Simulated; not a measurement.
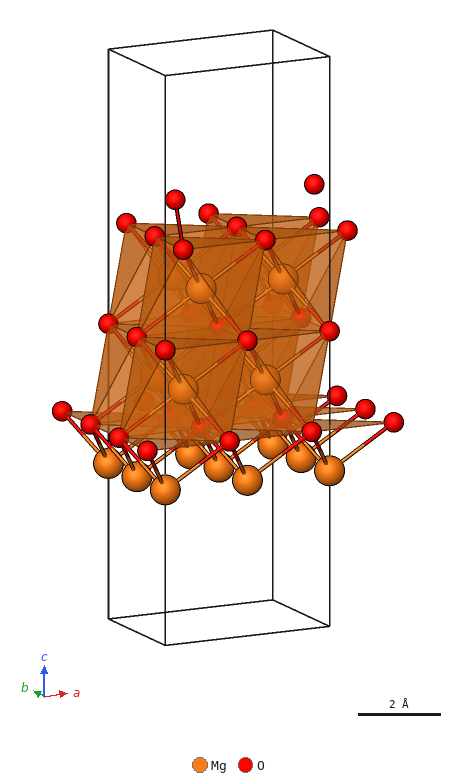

Fig. 1: The input geometry (polyhedral view of the cell of the calculation, with the vacuum cut short, seen slightly off an axis; polyhedra are completed across the faces of the cell). An atom can appear more than once, as a periodic image.

**Run report: Mg6O7, geometry relaxation (part 1 of 3)**

The run: geometry relaxation of Mg6O7 (slab, 26 atoms in the cell). Method and program: DFT LDA, scalar-relativistic, plane waves, PAW, PAW set soft_1, spin-polarised.

The structure derives from an entry of the Crystallography Open Database. The input holds or restrains some coordinates. It belongs to a series of runs on one base structure; here: end point A relaxed.

What the program printed:
```
Warning: [file] the record states the generating functional pbe (its physics header spells it `PBE`), which answers neither for hamiltonian.xc's functional nor for the lda family's — results may be inconsistent (PPs are generated against a specific XC)
Warning: [file] the record states the generating functional pbe (its physics header spells it `PBE`), which answers neither for hamiltonian.xc's functional nor for the lda family's — results may be inconsistent (PPs are generated against a specific XC)
Engine: dft, x86_64-unknown-linux-gnu
Pseudopotentials: kind: paw
Pseudopotential: Mg, paw, valence charge 10, recommended cutoff 420 eV (normal), [file]
Pseudopotential: O, paw, valence charge 6, recommended cutoff 420 eV (normal), [file]
Functional definition: SPW92
  exchange = slater_x
  correlation = pw_c
Crystal: 26 atoms, lattice volume = 460.224 Å³
Basis set: ecut = 420 eV, 9055 PW (Γ)
Bands: 129, of which v1, the nominal top of the filled ones, is band 102 counted from 1 (101 counted from 0)
Symmetry: 1 space group operations
Space group: P1 (ITA 1), of the structure as read, at distance tolerance 7.7e-5 Å
Magnetic group: BNS 1.1 (UNI 1), of the structure as read, at distance tolerance 7.7e-5 Å
k-points: 4
Non-local potential: Mg, projectors of the file, l = 0: 3, l = 1: 2, l = 2: 1
Non-local potential: O, projectors of the file, l = 0: 2, l = 1: 2, l = 2: 1
PAW form: soft (Blöchl's): semilocal exchange-correlation on the pseudo side does not see the compensation charge
PAW frozen core: Mg, regenerated for the run's functional, and the local potential with it (the file was generated under x = pbe(κ = 0.804, μ = 0.2195149727645171), c = pbe(β = 0.06672455060314922))
PAW frozen core: O, regenerated for the run's functional, and the local potential with it (the file was generated under x = pbe(κ = 0.804, μ = 0.2195149727645171), c = pbe(β = 0.06672455060314922))
PAW one-centre angular grid: Mg, 110 points (default); XC on 64 Gauss nodes
PAW one-centre angular grid: O, 110 points (default); XC on 64 Gauss nodes
Initial density: superposition of atomic densities (neutral atoms: chi_scale 0, normalization atom)
Starting moments: Σ|m| = 1 μB on 1 of 26 sites
Initial wavefunctions: pseudopotential atomic-orbital guess
Functional: x = slater, c = lda
SCF iter   1: F=—  HF=-30629.644510 eV  |F-HF|=—  |Δ(HF+E_count)|=         —  Δρ=6.69e-2 (↑6.69e-2 ↓6.24e-2)  dr2=1.67e2  dr2_m=5.60e-1  M=0.997 μB ∫|m|=1.053 μB  β_m=0.30  ethr=3.10e-3  ⟨swp⟩=9.8  Hψ=5332  notcnv=0  defer=104
preconditioner: auto → Resta (q_TF=auto, 2.382 Å⁻¹)  ε∞=2.1  [insulator: Δε(μ)=0.361 eV  Ē_g=16.788 eV  σ=0.050 eV  W_gap=0.83  n_scr=108 (ndim 8)  ℏωp=17.8 eV  f_vac=0.445  D(μ)=21.20/eV (n_scr^D=188)  ε∞_Penn≈2.1  vacuum switching on, ρ_ref=2.0e-2 e/Å³]
spin=Collinear: Resta preconditioning applied to the charge; magnetization (m = ρ↑ − ρ↓) channel mixes plain (no charge-response kernel on spin).
SCF iter   2: F=—  HF=-30626.467266 eV  |F-HF|=—  |Δ(HF+E_count)|=    3.18e0  Δρ=6.29e-2 (↑6.29e-2 ↓6.15e-2)  dr2=5.28e2  dr2_m=4.16e-1  M=0.370 μB ∫|m|=0.553 μB  β_m=0.30  ethr=3.10e-3  ⟨swp⟩=5.0  Hψ=2104  notcnv=0  defer=161
preconditioner: auto → LDOS  [metal: Δε(μ)=0.050 eV  Ē_g=12.889 eV  σ=0.050 eV  W_gap=0.47  n_scr=108 (ndim 8)  ℏωp=17.2 eV  f_vac=0.453  D(μ)=13.66/eV (n_scr^D=96)]
spin=Collinear: LDOS preconditioning applied to the charge; magnetization (m = ρ↑ − ρ↓) channel mixes plain (no charge-response kernel on spin).
SCF iter   3: F=—  HF=-30607.888235 eV  |F-HF|=—  |Δ(HF+E_count)|=    1.86e1  Δρ=3.39e-2 (↑3.39e-2 ↓3.22e-2)  dr2=3.20e1  dr2_m=2.68e-1  M=0.500 μB ∫|m|=0.552 μB  β_m=0.30  ethr=3.10e-3  ⟨swp⟩=3.4  Hψ=1645  notcnv=0  defer=159
SCF iter   4: F=—  HF=-30603.738760 eV  |F-HF|=—  |Δ(HF+E_count)|=    4.15e0  Δρ=2.86e-2 (↑2.86e-2 ↓2.85e-2)  dr2=1.75e1  dr2_m=1.39e-1  M=0.484 μB ∫|m|=0.563 μB  β_m=0.30  ethr=3.10e-3  ⟨swp⟩=3.0  Hψ=1604  notcnv=0  defer=164
SCF iter   5: F=—  HF=-30602.642520 eV  |F-HF|=—  |Δ(HF+E_count)|=    1.10e0  Δρ=1.45e-2 (↑1.45e-2 ↓1.23e-2)  dr2=2.46e0  dr2_m=1.17e-1  M=0.325 μB ∫|m|=0.398 μB  β_m=0.30  ethr=3.10e-3  ⟨swp⟩=2.0  Hψ=1217  notcnv=0  defer=159
SCF iter   6: F=—  HF=-30602.203344 eV  |F-HF|=—  |Δ(HF+E_count)|=   4.39e-1  Δρ=8.96e-3 (↑8.09e-3 ↓8.96e-3)  dr2=1.01e0  dr2_m=7.51e-2  M=0.276 μB ∫|m|=0.366 μB  β_m=0.30  ethr=1.21e-3  ⟨swp⟩=2.2  Hψ=1347  notcnv=0  defer=154
SCF iter   7: F=—  HF=-30602.133258 eV  |F-HF|=—  |Δ(HF+E_count)|=   7.01e-2  Δρ=5.43e-3 (↑4.80e-3 ↓5.43e-3)  dr2=2.45e-1  dr2_m=5.00e-2  M=0.161 μB ∫|m|=0.292 μB  β_m=0.30  ethr=4.94e-4  ⟨swp⟩=2.1  Hψ=1278  notcnv=0  defer=154
SCF iter   8: F=—  HF=-30602.128165 eV  |F-HF|=—  |Δ(HF+E_count)|=   5.09e-3  Δρ=3.41e-3 (↑3.41e-3 ↓3.37e-3)  dr2=9.73e-2  dr2_m=2.79e-2  M=0.209 μB ∫|m|=0.318 μB  β_m=0.30  ethr=1.20e-4  ⟨swp⟩=2.0  Hψ=1188  notcnv=0  defer=154
Mixer restart at iter 8: flushing history
spin-set hold released at iteration 8 (site moments contracting): the magnetisation degrees of freedom join the quasi-Newton model from the next iteration; the mixer history was flushed
SCF iter   9: F=—  HF=-30602.129800 eV  |F-HF|=—  |Δ(HF+E_count)|=   1.64e-3  Δρ=2.61e-3 (↑2.61e-3 ↓2.55e-3)  dr2=5.74e-2  dr2_m=1.85e-2  M=0.182 μB ∫|m|=0.320 μB  β_m=0.65  ethr=4.77e-5  ⟨swp⟩=1.0  Hψ=878  notcnv=0  defer=154
SCF iter  10: F=—  HF=-30602.136162 eV  |F-HF|=—  |Δ(HF+E_count)|=   6.36e-3  Δρ=1.53e-3 (↑1.53e-3 ↓1.16e-3)  dr2=1.72e-2  dr2_m=5.98e-3  M=0.068 μB ∫|m|=0.377 μB  β_m=0.82  ethr=2.81e-5  ⟨swp⟩=2.0  Hψ=1354  notcnv=0  defer=154
SCF iter  11: F=—  HF=-30602.142394 eV  |F-HF|=—  |Δ(HF+E_count)|=   6.23e-3  Δρ=3.09e-3 (↑2.21e-3 ↓3.09e-3)  dr2=3.49e-2  dr2_m=2.15e-2  M=-0.130 μB ∫|m|=0.555 μB  β_m=0.91  ethr=8.45e-6  ⟨swp⟩=2.2  Hψ=1234  notcnv=0  defer=154  recentre
SCF iter  12: F=—  HF=-30602.143177 eV  |F-HF|=—  |Δ(HF+E_count)|=   7.83e-4  Δρ=3.12e-3 (↑2.27e-3 ↓3.12e-3)  dr2=3.37e-2  dr2_m=2.35e-2  M=-0.155 μB ∫|m|=0.576 μB  β_m=0.95  ethr=8.45e-6  ⟨swp⟩=1.0  Hψ=1035  notcnv=0  defer=154
SCF iter  13: F=—  HF=-30602.151408 eV  |F-HF|=—  |Δ(HF+E_count)|=   8.23e-3  Δρ=4.27e-3 (↑3.56e-3 ↓4.27e-3)  dr2=6.00e-2  dr2_m=4.81e-2  M=-0.325 μB ∫|m|=0.752 μB  β_m=0.98  ethr=8.45e-6  ⟨swp⟩=2.0  Hψ=1220  notcnv=0  defer=154
SCF iter  14: F=—  HF=-30602.148294 eV  |F-HF|=—  |Δ(HF+E_count)|=   3.11e-3  Δρ=3.94e-3 (↑3.06e-3 ↓3.94e-3)  dr2=5.08e-2  dr2_m=3.85e-2  M=-0.272 μB ∫|m|=0.693 μB  β_m=0.43  ethr=8.45e-6  ⟨swp⟩=1.4  Hψ=968  notcnv=0  defer=154
SCF iter  15: F=—  HF=-30602.142689 eV  |F-HF|=—  |Δ(HF+E_count)|=   5.61e-3  Δρ=2.10e-3 (↑1.45e-3 ↓2.10e-3)  dr2=2.05e-2  dr2_m=1.11e-2  M=-0.115 μB ∫|m|=0.548 μB  β_m=0.59  ethr=8.45e-6  ⟨swp⟩=2.0  Hψ=1092  notcnv=0  defer=154
SCF iter  16: F=—  HF=-30602.140262 eV  |F-HF|=—  |Δ(HF+E_count)|=   2.43e-3  Δρ=1.19e-3 (↑6.98e-4 ↓1.19e-3)  dr2=7.97e-3  dr2_m=3.23e-3  M=0.042 μB ∫|m|=0.501 μB  β_m=0.39  ethr=8.45e-6  ⟨swp⟩=1.9  Hψ=1211  notcnv=0  defer=154
SCF iter  17: F=—  HF=-30602.142391 eV  |F-HF|=—  |Δ(HF+E_count)|=   2.13e-3  Δρ=8.97e-4 (↑8.80e-4 ↓8.97e-4)  dr2=3.26e-3  dr2_m=3.02e-3  M=0.120 μB ∫|m|=0.582 μB  β_m=0.98  ethr=3.91e-6  ⟨swp⟩=2.5  Hψ=1235  notcnv=0  defer=154
SCF iter  18: F=—  HF=-30602.146003 eV  |F-HF|=—  |Δ(HF+E_count)|=   3.61e-3  Δρ=1.12e-3 (↑1.07e-3 ↓1.12e-3)  dr2=3.22e-3  dr2_m=3.99e-3  M=0.173 μB ∫|m|=0.690 μB  β_m=0.99  ethr=1.60e-6  ⟨swp⟩=3.0  Hψ=1539  notcnv=0  defer=154
SCF iter  19: F=—  HF=-30602.149683 eV  |F-HF|=—  |Δ(HF+E_count)|=   3.68e-3  Δρ=1.80e-3 (↑1.36e-3 ↓1.80e-3)  dr2=1.97e-2  dr2_m=6.75e-3  M=0.273 μB ∫|m|=0.785 μB  β_m=0.76  ethr=1.58e-6  ⟨swp⟩=3.0  Hψ=1499  notcnv=0  defer=150  recentre
SCF iter  20: F=—  HF=-30602.149075 eV  |F-HF|=—  |Δ(HF+E_count)|=   6.09e-4  Δρ=1.51e-3 (↑1.17e-3 ↓1.51e-3)  dr2=1.02e-2  dr2_m=5.58e-3  M=0.259 μB ∫|m|=0.794 μB  β_m=1.00  ethr=1.58e-6  ⟨swp⟩=2.4  Hψ=1270  notcnv=0  defer=150
SCF iter  21: F=—  HF=-30602.150959 eV  |F-HF|=—  |Δ(HF+E_count)|=   1.88e-3  Δρ=1.40e-3 (↑1.40e-3 ↓1.19e-3)  dr2=9.74e-3  dr2_m=4.18e-3  M=0.284 μB ∫|m|=0.838 μB  β_m=0.84  ethr=1.58e-6  ⟨swp⟩=2.8  Hψ=1436  notcnv=0  defer=150
SCF iter  22: F=—  HF=-30602.147066 eV  |F-HF|=—  |Δ(HF+E_count)|=   3.89e-3  Δρ=1.59e-3 (↑1.59e-3 ↓7.78e-4)  dr2=9.49e-3  dr2_m=4.47e-3  M=0.247 μB ∫|m|=0.805 μB  β_m=0.71  ethr=1.58e-6  ⟨swp⟩=2.9  Hψ=1556  notcnv=0  defer=150
SCF iter  23: F=—  HF=-30602.147789 eV  |F-HF|=—  |Δ(HF+E_count)|=   7.23e-4  Δρ=1.35e-3 (↑1.35e-3 ↓8.22e-4)  dr2=3.38e-3  dr2_m=4.70e-3  M=0.274 μB ∫|m|=0.817 μB  β_m=0.29  ethr=1.58e-6  ⟨swp⟩=2.0  Hψ=1259  notcnv=0  defer=150
SCF iter  24: F=—  HF=-30602.149269 eV  |F-HF|=—  |Δ(HF+E_count)|=   1.48e-3  Δρ=1.31e-3 (↑1.31e-3 ↓7.67e-4)  dr2=2.92e-3  dr2_m=4.28e-3  M=0.323 μB ∫|m|=0.849 μB  β_m=0.93  ethr=1.58e-6  ⟨swp⟩=2.0  Hψ=1229  notcnv=0  defer=150
SCF iter  25: F=—  HF=-30602.152595 eV  |F-HF|=—  |Δ(HF+E_count)|=   3.33e-3  Δρ=1.66e-3 (↑1.39e-3 ↓1.66e-3)  dr2=1.24e-2  dr2_m=6.81e-3  M=0.408 μB ∫|m|=0.941 μB  β_m=0.20  ethr=1.43e-6  ⟨swp⟩=2.9  Hψ=1336  notcnv=0  defer=150  recentre
SCF iter  26: F=—  HF=-30602.151398 eV  |F-HF|=—  |Δ(HF+E_count)|=   1.20e-3  Δρ=1.19e-3 (↑1.19e-3 ↓8.78e-4)  dr2=1.24e-3  dr2_m=4.39e-3  M=0.382 μB ∫|m|=0.921 μB  β_m=0.98  ethr=1.43e-6  ⟨swp⟩=2.0  Hψ=1276  notcnv=0  defer=150
[...]
  greatest PAW one-centre occupation: 1.001 electrons in one spin orbital (limit 2), on the Mg atom at site 20 (counted from 0), in its partial waves of l = 1
relax step   1: F+E_penalty+E_count = -30602.15777636 eV  Δ(F+E_penalty+E_count) = +0.000e0 eV  max|allowed force component| = 3.124e0 eV/Å  Δτ_max = 0.0000 Å  (38 SCF iters, dr2 threshold 2.25e-5 eV, accepted)
Initial density: handed on by an earlier stage of this run
Starting moments: Σ|m| = 1 μB on 1 of 26 sites; this step starts from the density that it was given
Initial wavefunctions: those handed on with the density
preconditioner: auto → Resta (q_TF=auto, 2.382 Å⁻¹)  ε∞=2.7  [insulator: Δε(μ)=0.078 eV  Ē_g=13.833 eV  σ=0.050 eV  W_gap=0.71  n_scr=108 (ndim 8)  ℏωp=17.8 eV  f_vac=0.447  D(μ)=4.89/eV (n_scr^D=24)  ε∞_Penn≈2.7  vacuum switching on, ρ_ref=1.4e-2 e/Å³]
spin=Collinear: Resta preconditioning applied to the charge; magnetization (m = ρ↑ − ρ↓) channel mixes plain (no charge-response kernel on spin).
preconditioner: auto → LDOS  [metal: Δε(μ)=0.026 eV  Ē_g=13.836 eV  σ=0.050 eV  W_gap=0.29  n_scr=108 (ndim 8)  ℏωp=17.8 eV  f_vac=0.447  D(μ)=5.88/eV (n_scr^D=38)]
spin=Collinear: LDOS preconditioning applied to the charge; magnetization (m = ρ↑ − ρ↓) channel mixes plain (no charge-response kernel on spin).
Mixer restart at iter 32: flushing history
relax step   2: F+E_penalty+E_count = -30603.34807602 eV  Δ(F+E_penalty+E_count) = -1.190e0 eV  max|allowed force component| = 2.481e0 eV/Å  Δτ_max = 0.1987 Å  (37 SCF iters, dr2 threshold 1.00e-4 eV, accepted)
preconditioner: auto → Resta (q_TF=auto, 2.382 Å⁻¹)  ε∞=2.6  [insulator: Δε(μ)=0.071 eV  Ē_g=13.888 eV  σ=0.050 eV  W_gap=0.69  n_scr=108 (ndim 8)  ℏωp=17.8 eV  f_vac=0.440  D(μ)=4.16/eV (n_scr^D=6)  ε∞_Penn≈2.6  vacuum switching on, ρ_ref=1.4e-2 e/Å³]
spin=Collinear: Resta preconditioning applied to the charge; magnetization (m = ρ↑ − ρ↓) channel mixes plain (no charge-response kernel on spin).
  greatest PAW one-centre occupation: 1.001 electrons in one spin orbital (limit 2), on the Mg atom at site 18 (counted from 0), in its partial waves of l = 1
relax step   3: F+E_penalty+E_count = -30604.16598475 eV  Δ(F+E_penalty+E_count) = -8.179e-1 eV  max|allowed force component| = 1.806e0 eV/Å  Δτ_max = 0.1917 Å  (16 SCF iters, dr2 threshold 1.00e-4 eV, accepted)
preconditioner: auto → Resta (q_TF=auto, 2.382 Å⁻¹)  ε∞=2.6  [insulator: Δε(μ)=0.083 eV  Ē_g=14.154 eV  σ=0.050 eV  W_gap=0.60  n_scr=108 (ndim 8)  ℏωp=17.8 eV  f_vac=0.437  D(μ)=21.59/eV (n_scr^D=188)  ε∞_Penn≈2.6  vacuum switching on, ρ_ref=1.5e-2 e/Å³]
spin=Collinear: Resta preconditioning applied to the charge; magnetization (m = ρ↑ − ρ↓) channel mixes plain (no charge-response kernel on spin).
preconditioner: auto → LDOS  [metal: Δε(μ)=0.030 eV  Ē_g=14.091 eV  σ=0.050 eV  W_gap=0.33  n_scr=108 (ndim 8)  ℏωp=17.8 eV  f_vac=0.438  D(μ)=5.20/eV (n_scr^D=24)]
spin=Collinear: LDOS preconditioning applied to the charge; magnetization (m = ρ↑ − ρ↓) channel mixes plain (no charge-response kernel on spin).
relax step   4: F+E_penalty+E_count = -30604.57181563 eV  Δ(F+E_penalty+E_count) = -4.058e-1 eV  max|allowed force component| = 1.237e0 eV/Å  Δτ_max = 0.2000 Å  (27 SCF iters, dr2 threshold 1.00e-4 eV, accepted)
preconditioner: auto → LDOS  [metal: Δε(μ)=0.035 eV  Ē_g=14.097 eV  σ=0.050 eV  W_gap=0.36  n_scr=108 (ndim 8)  ℏωp=17.8 eV  f_vac=0.435  D(μ)=10.36/eV (n_scr^D=64)]
spin=Collinear: LDOS preconditioning applied to the charge; magnetization (m = ρ↑ − ρ↓) channel mixes plain (no charge-response kernel on spin).
preconditioner: auto → Resta (q_TF=auto, 2.382 Å⁻¹)  ε∞=2.6  [insulator: Δε(μ)=0.064 eV  Ē_g=14.113 eV  σ=0.050 eV  W_gap=0.53  n_scr=108 (ndim 8)  ℏωp=17.8 eV  f_vac=0.436  D(μ)=12.04/eV (n_scr^D=64)  ε∞_Penn≈2.6  vacuum switching on, ρ_ref=1.4e-2 e/Å³]
spin=Collinear: Resta preconditioning applied to the charge; magnetization (m = ρ↑ − ρ↓) channel mixes plain (no charge-response kernel on spin).
relax step   5: F+E_penalty+E_count = -30604.73136729 eV  Δ(F+E_penalty+E_count) = -1.596e-1 eV  max|allowed force component| = 1.284e0 eV/Å  Δτ_max = 0.1986 Å  (16 SCF iters, dr2 threshold 1.00e-4 eV, accepted)
preconditioner: auto → Resta (q_TF=auto, 2.382 Å⁻¹)  ε∞=2.6  [insulator: Δε(μ)=0.092 eV  Ē_g=14.130 eV  σ=0.050 eV  W_gap=0.53  n_scr=108 (ndim 8)  ℏωp=17.8 eV  f_vac=0.437  D(μ)=8.18/eV (n_scr^D=50)  ε∞_Penn≈2.6  vacuum switching on, ρ_ref=1.4e-2 e/Å³]
spin=Collinear: Resta preconditioning applied to the charge; magnetization (m = ρ↑ − ρ↓) channel mixes plain (no charge-response kernel on spin).
preconditioner: auto → LDOS  [metal: Δε(μ)=0.016 eV  Ē_g=14.193 eV  σ=0.050 eV  W_gap=0.18  n_scr=108 (ndim 8)  ℏωp=17.8 eV  f_vac=0.436  D(μ)=24.53/eV (n_scr^D=226)]
spin=Collinear: LDOS preconditioning applied to the charge; magnetization (m = ρ↑ − ρ↓) channel mixes plain (no charge-response kernel on spin).
Mixer restart at iter 32: flushing history
relax step   6: F+E_penalty+E_count = -30604.84354410 eV  Δ(F+E_penalty+E_count) = -1.122e-1 eV  max|allowed force component| = 9.785e-1 eV/Å  Δτ_max = 0.0582 Å  (36 SCF iters, dr2 threshold 1.00e-4 eV, accepted)
preconditioner: auto → Resta (q_TF=auto, 2.382 Å⁻¹)  ε∞=2.6  [insulator: Δε(μ)=0.196 eV  Ē_g=13.945 eV  σ=0.050 eV  W_gap=0.99  n_scr=108 (ndim 8)  ℏωp=17.7 eV  f_vac=0.437  D(μ)=0.12/eV (n_scr^D=0)  ε∞_Penn≈2.6  vacuum switching on, ρ_ref=1.4e-2 e/Å³]
spin=Collinear: Resta preconditioning applied to the charge; magnetization (m = ρ↑ − ρ↓) channel mixes plain (no charge-response kernel on spin).
```

Cost: the LDA relaxation behind this (26 atoms in its input) took 2 min on 4 threads of Intel Xeon 6975P-C (Granite Rapids), with a peak memory of 1.9 GiB. Launch command: `dft run input.yaml --threads 4 --pin off --max-ram 10240MiB --backend cpu --events-out ev --progress --plain --runs-dir out`. The host was shared, and the program was a development build.
